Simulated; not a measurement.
# Dielectric function of MoSe₂

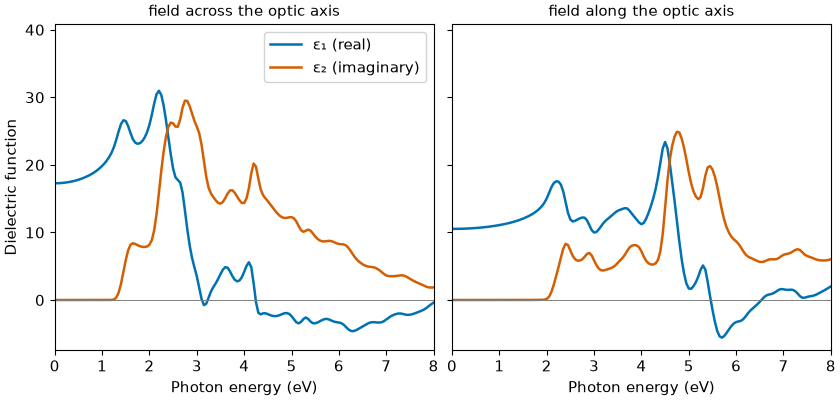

MoSe₂ (space group P6₃/mmc, No. 194), with a = 3.288 Å and c = 12.900 Å. The program computed the response with PBE, from independent transitions between the bands, on a mesh of 9 × 9 × 2 k-points, with Gaussian lines of 0.17 eV full width.

The curve of ε₁ starts from ε∞ = 17.28 with the field across the optic axis, which gives a refractive index of 4.16 for light well below the gap. ε₂ is largest at 2.8 eV, where it reaches 29.5, with further clear peaks at 3.7 and 4.2 eV. ε₁ first turns negative at 3.1 eV. With the field along the optic axis, ε₁ starts from 10.53 (an index of 3.24). ε₂ is largest at 4.8 eV, where it reaches 24.9, with further clear peaks at 2.4, 3.9 and 5.4 eV. Between 5.5 and 6.5 eV ε₁ is negative; at normal incidence a surface reflects 34 to 57 % of that light. The smallest vertical gap on the mesh is 1.38 eV.

Small bumps, above all near the onset, can be left over from the k-mesh. Local fields are left out. The smallest gap of all, 0.94 eV on the mesh, is indirect; the weak absorption that sets in there needs phonons and is missing here. PBE as a rule gives too small gaps, so direct absorption probably starts at a higher energy in the real crystal.

Run time: 2.3 min on 4 threads of Arm Neoverse V2, shared host (SCF and optical response, PBE, MoSe2, 6 atoms, k-mesh 8×8×2, cutoff 420 eV, dense mesh 9×9×2).
